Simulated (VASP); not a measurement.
# How strain moves the gap of TiO2 (Rutile), part 4 of 4

How do the gap and the pressure of TiO2 (Rutile) answer to a change of volume or shape? All runs use PBE. Left out of this account: 1 further run (self-consistent run: a reference on another mesh). The start is a cell from a database of measured crystal structures.

VASP 6.6.1; PBE; plane waves and PAW (Ti_sv, O).

So far, least gap on mesh and path (eV): step 2 (bands, cell as listed) 1.87; step 3 (cell volume +4.0 %) 1.77; step 4 (cell volume +8.0 %) 1.68; step 5 (bands, sheared, principal strains -1.7, +0.7, +1.0 %) 1.90; step 6 (cell volume -4.0 %) 1.97.

### 7. Bands, volume times 0.92

The cell is scaled evenly once more. A prediction first. A parabola through the 4 pressures of evenly scaled cells so far, P = 6.09 -253.9 t +511 t² GPa with t = ln(V/V₁) and V₁ the volume at scale 1, gives 30.81 GPa at t = -0.0834. A straight line through the gaps, 1.871 -2.44 t eV, gives 2.07 eV.

The input, INCAR:

```
SYSTEM = TiO2
PREC = Accurate
ENCUT = 520
EDIFF = 1E-06
NELM = 100
ISMEAR = -1
SIGMA = 0.05
LREAL = .FALSE.
ALGO = Normal
GGA = PE
NBANDS = 40
LASPH = .TRUE.
LORBIT = 11
LWAVE = .FALSE.
LCHARG = .FALSE.
KPAR = 4
```

The input, POSCAR:

```
TiO2
1.0
    4.4663224078      0.0000000000      0.0000000000
    0.0000000000      4.4663224078      0.0000000000
    0.0000000000      0.0000000000      2.8763341947
Ti O
2 4
Direct
    0.0000000000      0.0000000000      0.0000000000
    0.5000000000      0.5000000000      0.5000000000
    0.3049600000      0.3049600000      0.0000000000
    0.1950400000      0.8049600000      0.5000000000
    0.6950400000      0.6950400000      0.0000000000
    0.8049600000      0.1950400000      0.5000000000
```

The input, KPOINTS:

```
Automatic mesh
0
Gamma
5 5 8
0 0 0
```

The input, KPOINTS_OPT:

```
Line mode
16
Line-mode
Reciprocal
  0.00000000   0.00000000   0.00000000 GAMMA
  0.00000000   0.50000000   0.00000000 X

  0.00000000   0.50000000   0.00000000 X
  0.50000000   0.50000000   0.00000000 M

  0.50000000   0.50000000   0.00000000 M
  0.00000000   0.00000000   0.00000000 GAMMA

  0.00000000   0.00000000   0.00000000 GAMMA
  0.00000000   0.00000000   0.50000000 Z

  0.00000000   0.00000000   0.50000000 Z
  0.00000000   0.50000000   0.50000000 R

  0.00000000   0.50000000   0.50000000 R
  0.50000000   0.50000000   0.50000000 A

  0.50000000   0.50000000   0.50000000 A
  0.00000000   0.00000000   0.50000000 Z

  0.00000000   0.50000000   0.00000000 X
  0.00000000   0.50000000   0.50000000 R

  0.50000000   0.50000000   0.00000000 M
  0.50000000   0.50000000   0.50000000 A
```

Potentials, in the order of the species: Ti_sv and O (PBE family, release 64).

The run is started by

```
$ mpirun -np 4 vasp_std
```

What it wrote:

```text
[... set-up lines as in an earlier step ...]
 entering main loop
       N       E                     dE             d eps       ncg     rms          rms(c)
DAV:   1     0.642631390492E+03    0.64263E+03   -0.22958E+04  2408   0.145E+03
DAV:   2     0.166738030627E+02   -0.62596E+03   -0.56481E+03  2448   0.453E+02
DAV:   3    -0.647484631171E+02   -0.81422E+02   -0.79668E+02  3128   0.162E+02
DAV:   4    -0.696799333557E+02   -0.49315E+01   -0.49092E+01  3456   0.344E+01
DAV:   5    -0.698219626386E+02   -0.14203E+00   -0.14202E+00  3000   0.489E+00    0.350E+01
DAV:   6    -0.533692428213E+02    0.16453E+02   -0.36614E+01  3184   0.758E+01    0.108E+01
DAV:   7    -0.531941559749E+02    0.17509E+00   -0.64774E+00  2728   0.246E+01    0.108E+01
DAV:   8    -0.530462588784E+02    0.14790E+00   -0.39564E-01  3016   0.713E+00    0.501E+00
DAV:   9    -0.531448647769E+02   -0.98606E-01   -0.31814E-01  3496   0.541E+00    0.303E+00
DAV:  10    -0.530895921742E+02    0.55273E-01   -0.79044E-02  2856   0.385E+00    0.140E+00
DAV:  11    -0.530826153436E+02    0.69768E-02   -0.22662E-02  3208   0.151E+00    0.265E-01
DAV:  12    -0.530820733303E+02    0.54201E-03   -0.20997E-03  2960   0.429E-01    0.112E-01
DAV:  13    -0.530819606318E+02    0.11270E-03   -0.29325E-04  3216   0.166E-01    0.559E-02
DAV:  14    -0.530819158978E+02    0.44734E-04   -0.11560E-04  3704   0.945E-02    0.203E-02
DAV:  15    -0.530819175531E+02   -0.16554E-05   -0.14517E-05  2600   0.297E-02    0.146E-02
DAV:  16    -0.530819158794E+02    0.16738E-05   -0.17167E-06  1968   0.217E-02    0.162E-03
DAV:  17    -0.530819159858E+02   -0.10644E-06   -0.32721E-07  1352   0.427E-03
   1 F= -.53081916E+02 E0= -.53081916E+02  d E =-.109857E-09
 Start KPOINTS_OPT (optional k-point list driver)
k-point batch [1-30\144]
       N       E                     dE             ncg
DAV:   1     0.318039287454E+04   -0.17755E+05     2408
DAV:   2    -0.143003442626E+05   -0.17481E+05     2504
DAV:   3    -0.164954440927E+05   -0.21951E+04     3248
DAV:   4    -0.166429083770E+05   -0.14746E+03     3432
DAV:   5    -0.166465922774E+05   -0.36839E+01     2776
DAV:   6    -0.166466915287E+05   -0.99251E-01     3128
DAV:   7    -0.166466942131E+05   -0.26845E-02     2792
DAV:   8    -0.166466943242E+05   -0.11106E-03     2576
DAV:   9    -0.166466943270E+05   -0.27752E-05     1720
DAV:  10    -0.166466943272E+05   -0.21464E-06     1528
[...]
k-point batch [121-144\144]
       N       E                     dE             ncg
DAV:   1     0.876413996820E+04   -0.38352E+05     1920
DAV:   2    -0.503371820949E+04   -0.13798E+05     1984
DAV:   3    -0.676519636125E+04   -0.17315E+04     2544
DAV:   4    -0.688171225226E+04   -0.11652E+03     2784
DAV:   5    -0.688462677292E+04   -0.29145E+01     2288
DAV:   6    -0.688467472586E+04   -0.47953E-01     2528
DAV:   7    -0.688467525676E+04   -0.53090E-03     2280
DAV:   8    -0.688467527034E+04   -0.13584E-04     2056
DAV:   9    -0.688467527069E+04   -0.34935E-06     1352
```

Wall time 72 s (4 MPI ranks of AMD EPYC 7R43, shared host); peak memory 0.84 GiB.

OUTCAR, selected parts (step 7):

```text
   ENCUT  =  520.0 eV  38.22 Ry    6.18 a.u.   8.30  8.30  5.35*2*pi/ulx,y,z

   NELECT =      48.0000    total number of electrons

 E-fermi :   6.8300

 k-point     1 :       0.0000    0.0000    0.0000
  band No.  band energies     occupation
    ...
     20       3.7129      2.00000
     21       5.0696      2.00000
     22       5.3036      2.00000
     23       5.3036      2.00000
     24       5.7482      2.00000
     25       7.8253      0.00000
     26       8.1996      0.00000
     27       8.4306      0.00000
     28       8.5398      0.00000
     29       8.5398      0.00000
    ...

  Total       10.4183736     10.4183736     12.5388333     -0.0000000      0.0000000      0.0000000
  in kB      290.9182888    290.9182888    350.1291162     -0.0000000      0.0000000      0.0000000
  external PRESSURE =     310.6552313 kB  Pullay stress =       0.0000000 kB

 POSITION                                       TOTAL-FORCE (eV/Angst)
 -----------------------------------------------------------------------------------
      0.00000      0.00000      0.00000         0.000000      0.000000      0.000000
      2.23316      2.23316      1.43817         0.000000      0.000000      0.000000
      1.36205      1.36205      0.00000        -0.419282     -0.419282     -0.000000
      0.87111      3.59521      1.43817         0.419282     -0.419282      0.000000
      3.10427      3.10427      0.00000         0.419282      0.419282      0.000000
      3.59521      0.87111      1.43817        -0.419282      0.419282      0.000000
 -----------------------------------------------------------------------------------
    total drift:                                0.000000      0.000000     -0.000000

  FREE ENERGIE OF THE ION-ELECTRON SYSTEM (eV)
  ---------------------------------------------------
  free  energy   TOTEN  =       -53.0819159858 eV

  energy  without entropy=      -53.0819159857  energy(sigma->0) =      -53.08191599

[... 5 parts as in an earlier step ...]

[... 11 further parts left out ...]
```

This step gave:

| Quantity | Value |
| --- | --- |
| free energy (TOTEN) | -53.0819 eV |
| Fermi energy | 6.83 eV |
| pressure | 31.07 GPa |
| least gap on mesh and path | 2.077 eV |
| least direct gap on mesh and path | 2.077 eV |

Electronic bands along the path, in eV, zero at the valence-band top; v1 is the highest filled band, c1 the lowest empty one:

```
    point     v4     v3     v2     v1    c1    c2    c3    c4
        Γ  -0.68  -0.44  -0.44   0.00  2.08  2.45  2.68  2.79
        X  -1.71  -1.71  -0.82  -0.82  2.87  2.87  3.40  3.40
        M  -1.31  -1.31  -1.05  -1.05  2.14  2.14  2.82  2.82
        Γ  -0.68  -0.44  -0.44   0.00  2.08  2.45  2.68  2.79
        Z  -2.68  -2.68  -1.47  -1.47  3.32  3.32  3.57  3.57
        R  -2.21  -2.21  -1.14  -1.14  2.10  2.10  3.61  3.61
        A  -1.43  -1.43  -0.66  -0.66  2.86  2.86  3.58  3.58
        Z  -2.68  -2.68  -1.47  -1.47  3.32  3.32  3.57  3.57
jump to X  -1.71  -1.71  -0.82  -0.82  2.87  2.87  3.40  3.40
        R  -2.21  -2.21  -1.14  -1.14  2.10  2.10  3.61  3.61
jump to M  -1.31  -1.31  -1.05  -1.05  2.14  2.14  2.82  2.82
        A  -1.43  -1.43  -0.66  -0.66  2.86  2.86  3.58  3.58
```

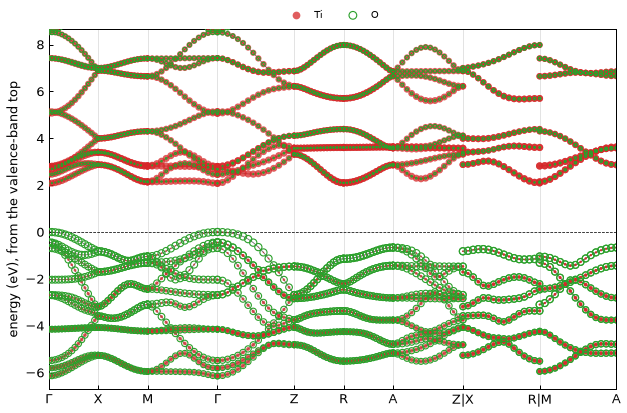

Electronic bands along the path; dots are coloured as in the legend, and their area grows with the weight.

Force by atom:

```
atom  x (eV/Å)  y (eV/Å)  z (eV/Å)   size
 Ti1     0.000     0.000     0.000  0.000
 Ti2     0.000     0.000     0.000  0.000
  O3    -0.419    -0.419     0.000  0.593
  O4     0.419    -0.419     0.000  0.593
  O5     0.419     0.419     0.000  0.593
  O6    -0.419     0.419     0.000  0.593
```

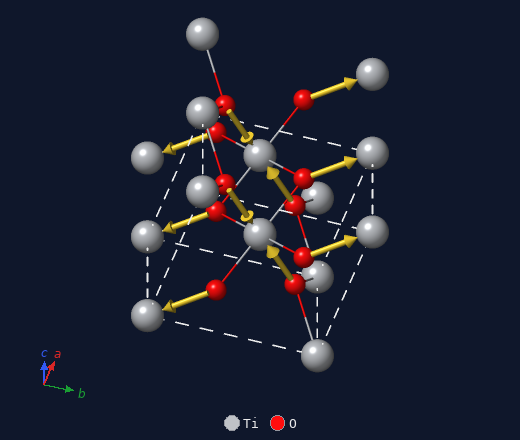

Force as arrows, the longest 0.593 eV/Å. 1×1×2 cells are drawn. Some periodic images of atoms are drawn too.

The gap is 2.08 eV, direct at Γ. That is +0.21 eV from the cell as listed. The pressure is 31.07 GPa. The parabola predicted 30.81 GPa, -0.25 GPa off. The line predicted a gap of 2.07 eV, -0.00 eV off.

### 8. Bands, atoms displaced by up to 0.23 Å

The atoms are moved off their sites at random, as a crude picture of disorder.

INCAR is that of step 7.

The input, POSCAR:

```
TiO2
1.0
    4.5922000000      0.0000000000      0.0000000000
    0.0000000000      4.5922000000      0.0000000000
    0.0000000000      0.0000000000      2.9574000000
Ti O
2 4
Direct
   -0.0003800000      0.0076710000      0.0210810000
    0.5193430000      0.4741380000      0.5030360000
    0.2944130000      0.3059030000      0.0310530000
    0.1688770000      0.8205220000      0.4376770000
    0.7262000000      0.6946690000     -0.0371590000
    0.7623420000      0.1704580000      0.5068330000
```

KPOINTS is that of step 7.

KPOINTS_OPT is that of step 7.

The run is started by

```
$ mpirun -np 4 vasp_std
```

What it wrote:

```text
[... set-up lines as in an earlier step ...]
 entering main loop
       N       E                     dE             d eps       ncg     rms          rms(c)
DAV:   1     0.629628318580E+03    0.62963E+03   -0.22749E+04  8080   0.143E+03
DAV:   2     0.149535776319E+02   -0.61467E+03   -0.55488E+03  8368   0.445E+02
DAV:   3    -0.651054203803E+02   -0.80059E+02   -0.78362E+02 10688   0.159E+02
DAV:   4    -0.696032941243E+02   -0.44979E+01   -0.44739E+01 11608   0.335E+01
DAV:   5    -0.697220937436E+02   -0.11880E+00   -0.11879E+00  9848   0.458E+00    0.340E+01
DAV:   6    -0.535672120852E+02    0.16155E+02   -0.38139E+01 10560   0.760E+01    0.123E+01
DAV:   7    -0.530993028279E+02    0.46791E+00   -0.80407E+00  9264   0.298E+01    0.110E+01
DAV:   8    -0.528062874535E+02    0.29302E+00   -0.50850E-01  9824   0.785E+00    0.617E+00
DAV:   9    -0.528800454180E+02   -0.73758E-01   -0.42104E-01 13120   0.803E+00    0.293E+00
DAV:  10    -0.528134859098E+02    0.66560E-01   -0.95658E-02  9632   0.332E+00    0.156E+00
DAV:  11    -0.527920606379E+02    0.21425E-01   -0.26564E-02 11608   0.225E+00    0.668E-01
DAV:  12    -0.527896721075E+02    0.23885E-02   -0.87737E-03 11392   0.769E-01    0.195E-01
DAV:  13    -0.527895342796E+02    0.13783E-03   -0.84208E-04  9200   0.307E-01    0.940E-02
DAV:  14    -0.527895161668E+02    0.18113E-04   -0.12785E-04 10968   0.616E-02    0.378E-02
DAV:  15    -0.527895147605E+02    0.14063E-05   -0.38409E-05  9704   0.350E-02    0.208E-02
DAV:  16    -0.527895084686E+02    0.62918E-05   -0.12397E-05 12568   0.384E-02    0.467E-03
DAV:  17    -0.527895084140E+02    0.54622E-07   -0.12878E-06  6672   0.757E-03
   1 F= -.52789508E+02 E0= -.52789508E+02  d E =-.425683E-09
 Start KPOINTS_OPT (optional k-point list driver)
k-point batch [1-101\144]
       N       E                     dE             ncg
DAV:   1     0.527945725333E+04   -0.11476E+06     8080
DAV:   2    -0.522786741464E+05   -0.57558E+05     8328
DAV:   3    -0.595291278081E+05   -0.72505E+04    10832
DAV:   4    -0.600145002048E+05   -0.48537E+03    11528
DAV:   5    -0.600276366000E+05   -0.13136E+02     9736
DAV:   6    -0.600278413066E+05   -0.20471E+00    10592
DAV:   7    -0.600278467262E+05   -0.54196E-02     9696
DAV:   8    -0.600278469403E+05   -0.21410E-03     8416
DAV:   9    -0.600278469512E+05   -0.10903E-04     6008
DAV:  10    -0.600278469520E+05   -0.73580E-06     5832
k-point batch [102-144\144]
       N       E                     dE             ncg
DAV:   1     0.893819997471E+05   -0.66837E+05     3440
DAV:   2     0.648290690728E+05   -0.24553E+05     3552
DAV:   3     0.617485018196E+05   -0.30806E+04     4616
DAV:   4     0.615419569501E+05   -0.20654E+03     4936
DAV:   5     0.615364530715E+05   -0.55039E+01     4104
DAV:   6     0.615363715292E+05   -0.81542E-01     4440
DAV:   7     0.615363698003E+05   -0.17289E-02     4184
DAV:   8     0.615363697287E+05   -0.71541E-04     3592
DAV:   9     0.615363697251E+05   -0.35642E-05     2568
DAV:  10     0.615363697249E+05   -0.23354E-06     2472
```

Run time: 2.1 min. Hardware: 4 MPI ranks; peak memory 1.6 GiB.

OUTCAR, selected parts (step 8):

```text
   NELECT =      48.0000    total number of electrons

 E-fermi :   5.7451

 k-point     1 :       0.0000    0.0000    0.0000
  band No.  band energies     occupation
    ...
     20       2.7448      2.00000
     21       3.8831      2.00000
     22       4.0676      2.00000
     23       4.1792      2.00000
     24       4.8318      2.00000
     25       6.7481      0.00000
     26       7.4620      0.00000
     27       7.5508      0.00000
     28       7.8159      0.00000
     29       8.0840      0.00000
    ...

  Total        5.4688629      6.3193004      5.4344761     -2.2520588     -1.4875808      3.2539403
  in kB      140.4934122    162.3408918    139.6100269    -57.8547000    -38.2154955     83.5927291
  external PRESSURE =     147.4814436 kB  Pullay stress =       0.0000000 kB

 POSITION                                       TOTAL-FORCE (eV/Angst)
 -----------------------------------------------------------------------------------
      4.59045      0.03523      0.06234        -0.565859      0.073631     -1.445482
      2.38493      2.17734      1.48768        -0.425576      1.609375      0.349103
      1.35200      1.40477      0.09184         0.353516      1.101967     -1.369724
      0.77552      3.76800      1.29439         2.439487     -1.679500      2.790649
      3.33486      3.19006      2.84751        -2.097506     -1.700347      0.347240
      3.50083      0.78278      1.49891         0.295938      0.594875     -0.671785
 -----------------------------------------------------------------------------------
    total drift:                               -0.000658     -0.000673      0.000437

  FREE ENERGIE OF THE ION-ELECTRON SYSTEM (eV)
  ---------------------------------------------------
  free  energy   TOTEN  =       -52.7895084140 eV

  energy  without entropy=      -52.7895084136  energy(sigma->0) =      -52.78950841

[... 5 parts as in an earlier step ...]

[... 12 further parts left out ...]
```

This step gave:

- irreducible k-points: 101
- symmetry operations: 1
- free energy (TOTEN): -52.7895 eV
- Fermi energy: 5.745 eV
- pressure: 14.75 GPa
- least gap on mesh and path: 1.857 eV
- least direct gap on mesh and path: 1.916 eV
- conduction bottom at k: 0.5, 0.5, 0

Electronic bands along the path, in eV, zero at the valence-band top; v1 is the highest filled band, c1 the lowest empty one:

```
    point     v4     v3     v2     v1    c1    c2    c3    c4
        Γ  -0.95  -0.76  -0.65   0.00  1.92  2.63  2.72  2.98
        X  -1.92  -1.41  -1.13  -0.50  2.33  2.78  3.37  3.45
        M  -1.77  -1.24  -1.09  -1.00  1.86  2.73  2.80  3.03
        Γ  -0.95  -0.76  -0.65   0.00  1.92  2.63  2.72  2.98
        Z  -2.37  -2.19  -1.34  -1.12  2.91  3.32  3.36  3.61
        R  -1.87  -1.69  -1.32  -0.86  2.10  2.30  3.35  3.64
        A  -1.69  -1.40  -0.60  -0.52  2.69  3.01  3.31  3.39
        Z  -2.37  -2.19  -1.34  -1.12  2.91  3.32  3.36  3.61
jump to X  -1.92  -1.41  -1.13  -0.50  2.33  2.78  3.37  3.45
        R  -1.87  -1.69  -1.32  -0.86  2.10  2.30  3.35  3.64
jump to M  -1.77  -1.24  -1.09  -1.00  1.86  2.73  2.80  3.03
        A  -1.69  -1.40  -0.60  -0.52  2.69  3.01  3.31  3.39
```

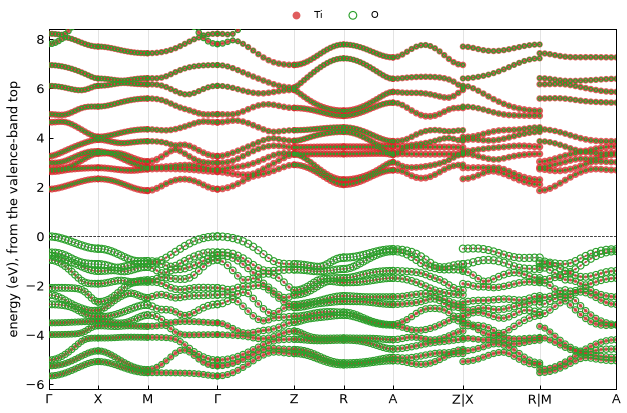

Electronic bands along the path; dots are coloured as in the legend, and their area grows with the weight.

Force by atom:

```
atom  x (eV/Å)  y (eV/Å)  z (eV/Å)  size
 Ti1     -0.57      0.07     -1.45  1.55
 Ti2     -0.43      1.61      0.35  1.70
  O3      0.35      1.10     -1.37  1.79
  O4      2.44     -1.68      2.79  4.07
  O5     -2.10     -1.70      0.35  2.72
  O6      0.30      0.59     -0.67  0.94
```

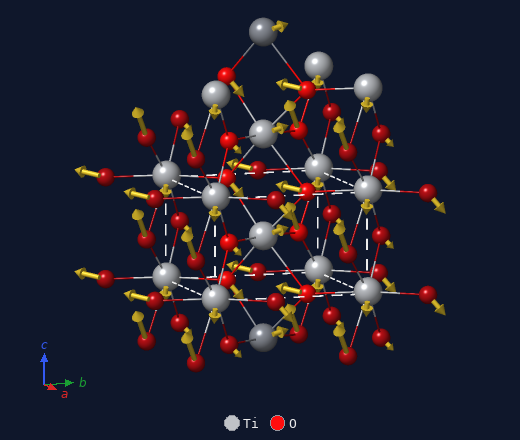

Force as arrows, the longest 4.07 eV/Å. 1×1×2 cells are drawn. Some periodic images of atoms are drawn too.

The gap is 1.86 eV, indirect, from Γ to M. That is -0.01 eV from the cell as listed. The pressure is 14.75 GPa, and the symmetry operations fall from 16 to 1.

### 9. The runs together

```
                                         cell   mesh  pressure (GPa)  gap (eV)  direct gap (eV)
                               cell as listed  5×5×8            6.08     1.871            1.871
                            volume times 1.04  5×5×8           -3.07     1.775            1.775
                            volume times 1.08  5×5×8          -10.42     1.683            1.684
sheared, principal strains -1.7, +0.7, +1.0 %  5×5×8            6.92     1.904            1.904
                            volume times 0.96  5×5×8           17.31     1.971            1.971
                            volume times 0.92  5×5×8           31.07     2.077            2.077
              atoms displaced by up to 0.23 Å  5×5×8           14.75     1.857            1.916
```

### 10. Outcome

```yaml
gap_cell_as_listed: 1.871 eV
gap_volume_times_1p04: 1.775 eV
gap_volume_times_1p08: 1.683 eV
gap_sheared_principal_strains_minus_1p7_plus_0p7_plus_1p0: 1.904 eV
gap_volume_times_0p96: 1.971 eV
gap_volume_times_0p92: 2.077 eV
gap_atoms_displaced_by_up_to_0p23_a: 1.857 eV
bulk_modulus_at_the_listed_volume_shape_and_positions_held: 255 GPa
volume_deformation_potential_of_the_gap: -2.45 eV
```

What this shows: At the listed volume the gap of TiO2 (Rutile) changes by -2.45 eV per unit of ln V, its volume deformation potential under even scaling. A real pressure also changes the shape of this cell, so no pressure coefficient follows. The slope of pressure against ln V at the listed volume gives a bulk modulus of 255 GPa at fixed shape and positions, an upper bound since the atoms bear forces. With sheared, principal strains -1.7, +0.7, +1.0 %, the least gap on mesh and path moves by +0.03 eV. With atoms displaced by up to 0.23 Å, the least gap on mesh and path moves by -0.01 eV. The atoms were not relaxed in the changed cells. Semilocal functionals usually underestimate gaps.

[Lines on the potential files, build, host, timing and source positions are cut from VASP's logs without a mark.]

[Logs are printed without paths, hosts, clocks, repeated set-up lines and the standing remarks that a program may print on its own settings, such as how far it seeks lower states.]

[Hosts, paths, dates, database ids (printed as entryN), source tags and the programs' standing remarks are cut or masked in the printed files.]

[A measured line is paired with the nearest computed mode of its activity, which favours agreement.]

[In band tables of VASP the shares of atoms and orbitals are scaled to a sum of 1 inside the atoms' spheres.]
